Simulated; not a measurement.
In doubt: masses and optical values from hybrid runs of this build are listed as unsure (in some of the runs), which bears on the screening that GW takes from such a start.

System: BaZrS3 (Pnma).

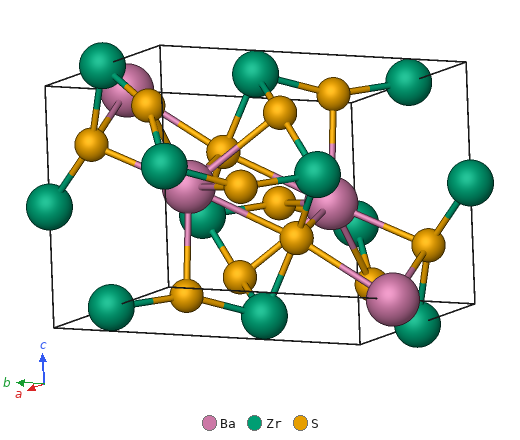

The structure (barium pink, zirconium teal, sulfur orange). Some periodic images of atoms are drawn too.

Symmetry: Pnma, No. 62, orthorhombic system. The conventional cell has a = 7.054 Å, b = 9.974 Å, c = 7.061 Å, α = 90.00°, β = 90.00°, γ = 90.00°. Nearest to Ba lie 10 S at 3.14 to 3.96 Å. Nearest to Zr lie 6 S at 2.54 to 2.55 Å. S has 2 Zr at 2.54 Å and 4 Ba at 3.14 to 3.96 Å nearest. S has 2 Zr at 2.55 Å and 3 Ba at 3.15 to 3.44 Å nearest. Farther neighbours and most contacts between anions are not listed.

```
Ba Zr S
1.0
     7.05400    0.00000    0.00000
     0.00000    9.97360    0.00000
     0.00000    0.00000    7.06100
Ba Zr S
4 4 12
Direct
  0.04671 0.25000 0.00839
  0.45329 0.75000 0.50839
  0.54671 0.25000 0.49161
  0.95329 0.75000 0.99161
  0.00000 0.00000 0.50000
  0.50000 0.00000 0.00000
  0.50000 0.50000 0.00000
  0.00000 0.50000 0.50000
  0.99409 0.25000 0.56691
  0.50591 0.75000 0.06691
  0.49409 0.25000 0.93309
  0.00591 0.75000 0.43309
  0.21036 0.96529 0.78872
  0.28964 0.03471 0.28872
  0.71036 0.53471 0.71128
  0.78964 0.46529 0.21128
  0.78964 0.03471 0.21128
  0.71036 0.96529 0.71128
  0.28964 0.46529 0.28872
  0.21036 0.53471 0.78872
```

Geometry: measured lattice cell, ions relaxed with PBE; the structure entry is the Materials Project's. The runs that relaxed it are not among those shown. Spin-orbit coupling is left out unless a run names it. PAW set soft_2, made with PBE.

Gaps computed with an electronic-structure code without a self-energy: HSE06 1.78 eV, PBE0 2.45 eV and LDA 0.88 eV.

Estimate the G0W0@HSE06 gap with 2×2×2 mesh, 689 empty bands, screening to 72 eV, default PAW files.

About 1.99 eV: on its mesh the run moves the gap from 1.78 eV by +0.21 eV. Among the scalar-relativistic levels given, HSE06 is nearest (−0.21 eV). Bands and cutoff are finite, so the gap is not at the basis limit. The miss can reach some tenths of an eV and take either sign; the mesh is an error of its own. The 2×2×2 mesh is coarse for this cell (its supercell is 14 Å along the shortest edge). The RPA ε∞ on it, from the HSE06 start, is 7.21, 7.61 and 8.22; such meshes misread the long-range screening, most where the gap is narrow. The many-body steps are scalar-relativistic: spin-orbit coupling is not in them.

Wall times in the study that this comes from, which may hold more runs than are used here (BaZrS3, 20 atoms, cutoff 420 eV), all on 1 × NVIDIA GB200 with 32 threads of Arm Neoverse V2, shared host:

| run | level | k-mesh | empty bands | screening cutoff | frequencies | wall time |
| --- | --- | --- | --- | --- | --- | --- |
| SCF and bands | HSE06 | 2×2×2 | – | – | – | 11 s |
| G0W0 | HSE06 | 2×2×2 | 689 | 72 eV | contour deformation | 55 s |
| SCF and bands | PBE0 | 2×2×2 | – | – | – | 11 s |
| SCF and bands | LDA | 4×2×4 | – | – | – | 1.6 s |

[Paths, hosts, dates, memory and timing lines, banners, echoed tables and standing remarks are left out of the program output.]

[Logs are printed without paths, hosts, clocks, repeated set-up lines and the standing remarks that a program may print on its own settings, such as how far it seeks lower states.]

[Runs of the session that timed out or met a known fault of the program may be left out.]

[Cells called generated may have been cut or substituted from an entry of the Crystallography Open Database or the Materials Project.]

[Hosts, paths, dates, database ids (printed as entryN), source tags and the programs' standing remarks are cut or masked in the printed files.]
